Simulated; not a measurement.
**Phonon calculation of TaN**

System: TaN (2 atoms in the cell).
Method: DFT LDA, scalar-relativistic, plane waves, PAW, no spin polarisation.

The structure derives from an entry of the Crystallography Open Database. It belongs to a series of runs on one base structure; here: zone-centre phonons at 6 GPa.

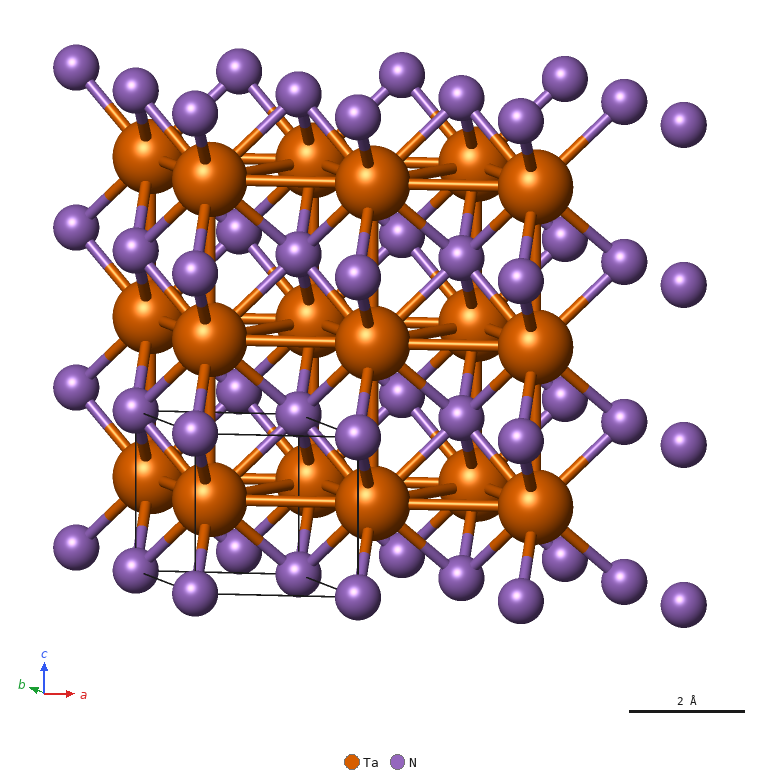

Figure 1. The structure as given in the input (ball-and-stick view of the cell of the calculation, repeated 3 × 2 × 3, seen slightly off an axis). Near neighbours in the crystal (not all of them lie inside the picture): Ta has 6 N at 2.19 Å and 8 Ta at 2.84 to 2.89 Å; N has 6 Ta at 2.19 Å.

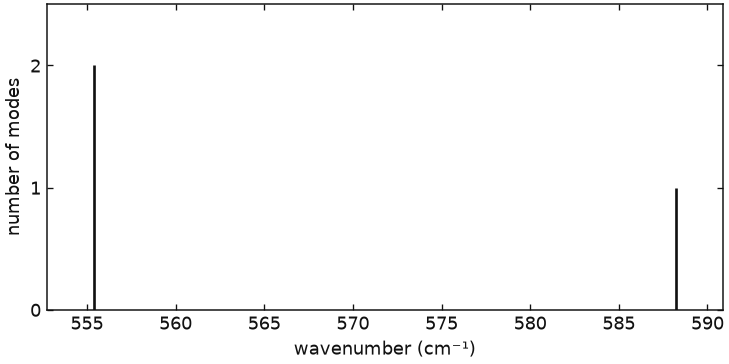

Figure 2. Optical phonons at the zone centre (no LO–TO term); neighbouring modes closer than 3 cm⁻¹ are counted in one stick. 3 modes from 555 to 588 cm⁻¹, none imaginary.

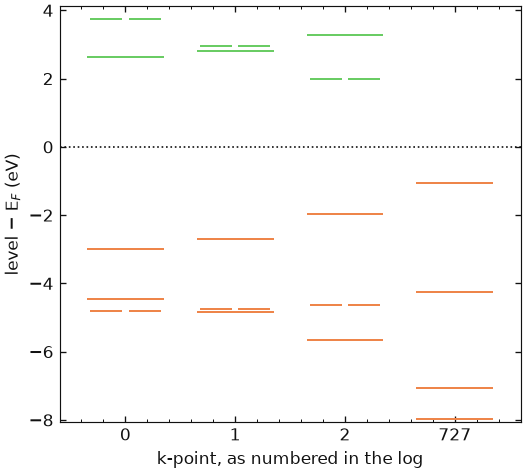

Figure 3. Kohn–Sham levels near the Fermi level (dotted) at the few k-points that the log prints; levels within 0.02 eV of each other stand side by side. The system is metallic on the full mesh.

The input and output of the run follow.

### Input file
```yaml
crystal:
  lattice:
    - [2.8911387994, 0.0, 0.0]
    - [-1.4455693997, 2.5037996461, 0.0]
    - [0.0, 0.0, 2.8383131155]
  atoms:
    - { symbol: Ta, position: [0.3333333333, 0.6666666667, 0.5] }
    - { symbol: "N", position: [0.0, 0.0, 0.0] }
basis:
  ecutwfc: 420
kpoints:
  mp_grid: { grid: [18, 18, 14] }
hamiltonian:
  xc: lda
scf:
  occupations: { method: fermi_dirac, width: 0.15 }
output:
  eigenvalues: true
phonons:
  method: dfpt
  eigenvectors: true
```

Command:
```bash
dft run input.yaml --threads 1 --pin off --max-ram 3072MiB --backend cpu --events-out ev --progress --plain --runs-dir out
```

### What the program printed
```
zone centre: on kpoints.mp_grid the ground state, and the responses unless they are solved on pairs of k-points, stand on 728 of the mesh's 4536 k-points, reduced under 4 symmetry operations, with k and −k counted as one. Each operation leaves every solved displacement unchanged or reverses it
Engine: dft, aarch64-unknown-linux-gnu
Pseudopotentials: kind: paw
Pseudopotential: Ta, paw, valence charge 13, recommended cutoff 420 eV (normal), Ta.paw
Pseudopotential: N, paw, valence charge 5, recommended cutoff 420 eV (normal), N.paw
Functional definition: SPW92
  exchange = slater_x
  correlation = pw_c
Crystal: 2 atoms, lattice volume = 20.546 Å³
Basis set: ecut = 420 eV, 405 PW (Γ), exchange–correlation on 40×40×40 points (8 copies of the dense FFT grid, shifted against one another)
Bands: 13, of which v1, the nominal top of the filled ones, is band 9 counted from 1 (8 counted from 0)
Symmetry: 12 space group operations
k-points: 728 of 4536 (irreducible under 4 space group operations, time reversal used)
Non-local potential: Ta, projectors of the file, l = 0: 3, l = 1: 2, l = 2: 2, l = 3: 1
Non-local potential: N, projectors of the file, l = 0: 2, l = 1: 2, l = 2: 1
PAW form: soft (Blöchl's): semilocal exchange-correlation on the pseudo side does not see the compensation charge
PAW frozen core: Ta, regenerated for the run's functional, and the local potential with it (the file was generated under x = pbe(κ = 0.804, μ = 0.2195149727645171), c = pbe(β = 0.06672455060314922))
PAW frozen core: N, regenerated for the run's functional, and the local potential with it (the file was generated under x = pbe(κ = 0.804, μ = 0.2195149727645171), c = pbe(β = 0.06672455060314922))
PAW one-centre angular grid: Ta, 590 points (default); XC on 64 Gauss nodes
PAW one-centre angular grid: N, 110 points (default); XC on 64 Gauss nodes
Initial density: superposition of atomic densities (neutral atoms: chi_scale 0, normalization atom), corrected by the library's trained network
Initial wavefunctions: pseudopotential atomic-orbital guess
Functional: x = slater, c = lda
SCF iter   1: F=—  HF=-10059.286954 eV  |F-HF|=—  |Δ(HF+E_count)|=         —  Δρ=1.67e-2  dr2=6.04e-2  ethr=1.77e-3  ⟨swp⟩=5.4  Hψ=47198  notcnv=0
preconditioner: auto → none  [metal: Δε(μ)=0.079 eV  Ē_g=11.327 eV  σ=0.150 eV  W_gap=0.13  n_scr=8 (ndim 8)  ℏωp=25.9 eV  f_vac=0.000  D(μ)=0.12/eV (n_scr^D=0)  sad-step TF]
SCF iter   2: F=—  HF=-10059.280551 eV  |F-HF|=—  |Δ(HF+E_count)|=   6.40e-3  Δρ=1.10e-2  dr2=2.98e-2  ethr=3.36e-4  ⟨swp⟩=1.0  Hψ=15288  notcnv=0
SCF iter   3: F=—  HF=-10059.273241 eV  |F-HF|=—  |Δ(HF+E_count)|=   7.31e-3  Δρ=1.39e-3  dr2=1.84e-4  ethr=1.66e-4  ⟨swp⟩=2.4  Hψ=12507  notcnv=0
SCF iter   4: F=—  HF=-10059.273160 eV  |F-HF|=—  |Δ(HF+E_count)|=   8.13e-5  Δρ=2.95e-4  dr2=9.57e-6  ethr=1.02e-6  ⟨swp⟩=2.1  Hψ=15405  notcnv=0
SCF iter   5: F=—  HF=-10059.273156 eV  |F-HF|=—  |Δ(HF+E_count)|=   4.53e-6  Δρ=2.64e-5  dr2=7.14e-8  ethr=5.31e-8  ⟨swp⟩=3.0  Hψ=15841  notcnv=0
SCF iter   6: F=—  HF=-10059.273156 eV  |F-HF|=—  |Δ(HF+E_count)|=   5.00e-7  Δρ=3.90e-6  dr2=8.75e-10  ethr=3.96e-10  ⟨swp⟩=2.0  Hψ=15896  notcnv=0
SCF iter   7: F=—  HF=-10059.273156 eV  |F-HF|=—  |Δ(HF+E_count)|=  1.62e-10  Δρ=5.35e-7  dr2=3.11e-11  ethr=4.86e-12  ⟨swp⟩=2.9  Hψ=16351  notcnv=0
SCF iter   8: F=-10059.273156 eV  HF=-10059.273156 eV  |F-HF|=3.64e-12  |Δ(HF+E_count)|=  1.46e-11  Δρ=5.40e-8  dr2=3.08e-13  ethr=1.00e-12  ⟨swp⟩=6.1  Hψ=40141  notcnv=0
SCF 1 converged in 8 iterations: F = -10059.273156 eV  dr2 = 3.08e-13
  greatest PAW one-centre occupation: 1.000 electrons in one spin orbital (limit 2), on the Ta atom at site 0 (counted from 0), in its partial waves of l = 0
DFPT response loops at Γ: preconditioner auto → Kerker (q_TF=auto, 2.669 Å⁻¹) (partly filled bands, converged f_vac=0.000); β = 1.00, the filter's whole step (`scf.mixing.beta` (0.50) is not read by the response loops under this deck's `scf.mixing.preconditioner`; to damp them name `kerker` or `kerker_dos`, under which they read `scf.mixing.beta`, and type it under 1.00, their step now; both keys bind the ground state too); Broyden in place of MSR1
SCF converged after 8 iterations
Free energy (F): -10059.273156 eV
Harris-Foulkes:  -10059.273156 eV  (|F-HF|=3.64e-12)
Internal energy: -10059.262601 eV  (E = F + TS)
E sigma→0 (E₀):  -10059.267878 eV
Entropy (-TS):   -0.010555 eV (-5.278 meV/atom)
Fermi energy:    20.990696 eV
--- Per-component energies (eV) ---
  E_band       = -39.232569
  E_kinetic    = 502.998050
  E_local      = -577.851467  (includes V_loc(G=0)·N_el)
  E_nonlocal   = 67.551217
  E_hartree    = 195.467784
  E_xc         = -278.892281
  E_vxc        = -283.367991  (∫ρ·V_xc dr)
  E_paw        = -8267.957083  (= ΣΔE_a)
  E_vpaw       = -139.498172  (= ΣTr[D̂ρ^β])
  E_aug_tail   = 0.000230  (compensation charges beyond the density's cutoff)
  E_ewald      = -1700.917996
  E_core_change = 0.338947  (= ΣΔE_core)
  E_smearing   = -0.010555  (= −TS)
  E_closure    = 0.000000  (closes the sum)
  Σ components = -10059.273156   (vs F -10059.273156, Δ=0.00e0)
--- Band table (eV; the first three rows and the last of 728) ---
  k-point 0: bands = ["-47.3149", "-13.6561", "-13.3657", "-13.3657", "3.0422", "16.1822", "16.1822", "16.5273", "17.9915", "23.6277", "24.7299", "24.7299", "25.1636"]
  k-point 1: bands = ["-47.3118", "-13.7157", "-13.3610", "-13.3610", "3.1607", "16.1609", "16.2269", "16.2269", "18.3019", "23.8047", "23.9532", "23.9532", "25.7385"]
  k-point 2: bands = ["-47.3030", "-13.8793", "-13.3476", "-13.3476", "3.4993", "15.3460", "16.3534", "16.3534", "19.0207", "22.9795", "22.9795", "24.2766", "26.0999"]
  k-point 727: bands = ["-47.1586", "-14.4333", "-14.1936", "-13.7388", "5.2157", "13.0169", "13.9272", "16.7520", "19.9359", "25.3768", "26.2899", "27.3886", "28.4509"]
--- Phonons (Γ-DFPT): 4 representative perturbations + reference, on 728 of 4536 k-points (Σ response iterations 12) ---
  k mesh reduced under 4 symmetry operations, with k and −k counted as one. Each operation leaves every solved displacement unchanged or reverses it
  ASR residual: 9.539e-5 → 0.000e0 eV/Å²; symmetrization residual: 4.510e-7 eV/Å²
  ASR residual per site (eV/Å²): 9.54e-5 3.13e-5
  Γ frequencies (cm⁻¹): 0.00 0.00 0.00 555.37 555.37 588.23
  non-analytic LO–TO correction: not included (Born effective charges unavailable; polar crystals: no LO–TO splitting at Γ)
```

### Summary

```json
{"quantity": "outcome", "value": "converged"}
{"quantity": "space group (tolerance 0.01 Å)", "value": "P-6m2 (187)"}
{"quantity": "electrons treated", "value": "18"}
{"quantity": "free energy", "value": "−10059.2732 eV"}
{"quantity": "Fermi energy", "value": "20.991 eV"}
{"quantity": "gap on the k-point mesh", "value": "none (metallic)"}
{"quantity": "hardware", "value": "1 thread of Arm Neoverse V1, 24 GiB of memory available, shared host"}
{"quantity": "wall time", "value": "83 s"}
{"quantity": "peak memory", "value": "0.82 GiB"}
```

### Remarks

Results for this metal are sensitive to the k-point mesh. Spin–orbit coupling is left out, which matters for Ta.
